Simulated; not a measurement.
Single-point calculation, with input and output: CH6LiNSi

The run: single-point calculation of CH6LiNSi. Method and program: RHF-CCSD(T), frozen core/def2-TZVPP.

The geometry comes from this level: PBE0-D4/def2-TZVP.

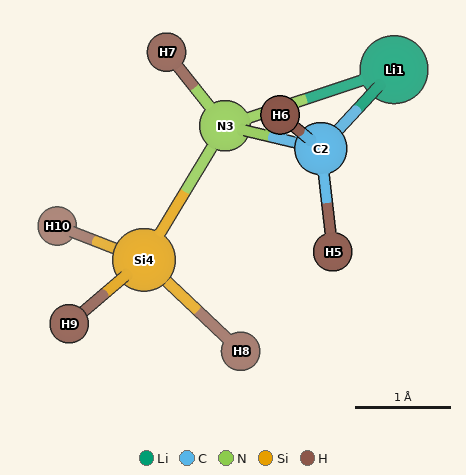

The structure as given in the input (ball-and-stick view, seen at a tilt; atoms are numbered from 1 in the order of the input). Sticks mark near contacts. Bond lengths as drawn: C–H 1.09 to 1.10 Å, C–Li 1.90 Å, C–N 1.54 Å, H–N 1.01 Å, H–Si 1.49 Å, Li–N 1.92 Å and N–Si 1.73 Å.

### The input
```yaml
crystal:
  periodic: [false, false, false]
  atoms:
    - {symbol: Li, position_ang: [-0.912090, 1.030456, 1.783921]}
    - {symbol: C, position_ang: [-0.045276, 1.509647, 0.160039]}
    - {symbol: N, position_ang: [0.278263, 0.078190, 0.622552]}
    - {symbol: Si, position_ang: [-0.053529, -1.163216, -0.541492]}
    - {symbol: H, position_ang: [-0.626693, 1.432330, -0.768928]}
    - {symbol: H, position_ang: [0.885478, 2.020594, -0.099816]}
    - {symbol: H, position_ang: [1.214471, 0.024106, 1.004741]}
    - {symbol: H, position_ang: [-1.510164, -1.108500, -0.839847]}
    - {symbol: H, position_ang: [0.690302, -1.001288, -1.822893]}
    - {symbol: H, position_ang: [0.262195, -2.501144, 0.039415]}
basis:
  gaussian: {orbitals: def2-TZVPP}
correlation: {method: ccsd_t}
```

Run on 2 threads of Arm Neoverse V2, 23 GiB of memory available, shared host.

Launched with:
```bash
dft run in.yaml --threads 2 --pin off --events-out ev --progress --plain --max-ram 4352MiB
```

### What the program printed
```
Functional definition: HF
  name "HF"
  cite "Fock, Z. Phys. 61, 126 (1930) doi:10.1007/BF01340294"
  parent pbe
  exchange = exact_x
  correlation = 0
1226 factors; integrals over basis functions are off by at most 1.1e-3 eV
mean field evaluation 1: about -10668.0991 eV, gradient 4.1e1 eV
mean field evaluation 2: about -10668.2799 eV, gradient 4.1e1 eV
mean field evaluation 4: about -10672.6274 eV, gradient 3.8e0 eV
mean field evaluation 8: about -10672.6983 eV, gradient 3.3e-1 eV
mean field evaluation 16: about -10672.6991 eV, gradient 1.2e-6 eV
mean field -10672.69913063 eV, -392.2144588352 hartree, gradient 1.2e-6 eV, S^2 0.000000; 0 other end points of the search recorded, 0 dependent functions left out
7 core orbitals not correlated: weight in the atoms' cores, before any rotation towards them, 1.000 or more for the frozen orbitals, at most 0.000 for the correlated occupied ones
reference -10672.69913063 eV, -392.2144588352 hartree; 11, 11 occupied and 189, 189 virtual orbitals, 1226 factors
second order -15.44237675 eV of doubles, -0.00000000 eV of singles
cycle   1  -16.07563522 eV  change   -6.3e-1 eV  update   8.5e-2
cycle   2  -16.50745334 eV  change   -4.3e-1 eV  update   2.5e-2
cycle   3  -16.58048236 eV  change   -7.3e-2 eV  update   1.1e-2
cycle   4  -16.57358070 eV  change    6.9e-3 eV  update   3.1e-3
cycle   5  -16.57317695 eV  change    4.0e-4 eV  update   1.6e-3
cycle   6  -16.57352560 eV  change   -3.5e-4 eV  update   6.3e-4
cycle   7  -16.57332970 eV  change    2.0e-4 eV  update   3.2e-4
cycle   8  -16.57333014 eV  change   -4.4e-7 eV  update   1.6e-4
cycle   9  -16.57336193 eV  change   -3.2e-5 eV  update   6.4e-5
cycle  10  -16.57333658 eV  change    2.5e-5 eV  update   2.8e-5
cycle  11  -16.57335416 eV  change   -1.8e-5 eV  update   1.2e-5
```

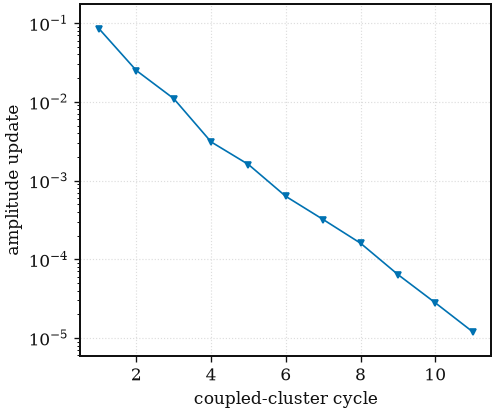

Convergence of the coupled-cluster equations: amplitude update against the coupled-cluster cycle. The residual falls at every step.

```
perturbative correction -0.60833084 eV, -0.0223557459 hartree
Total energy: -10689.88081562 eV, -392.8458741127 hartree
```

### Results in brief

| quantity | value |
| --- | --- |
| outcome | converged |
| total energy | −10689.8808 eV |
| mean-field energy | −10672.6991 eV |
| CCSD correlation | −16.5734 eV |
| (T) correction | −0.6083 eV |
| T1 diagnostic | 0.011 |
| SCF solution under orbital rotations | stable |
| wall time | 71 s (CPU time 2.3 min) |
| peak memory | 2.8 GiB |
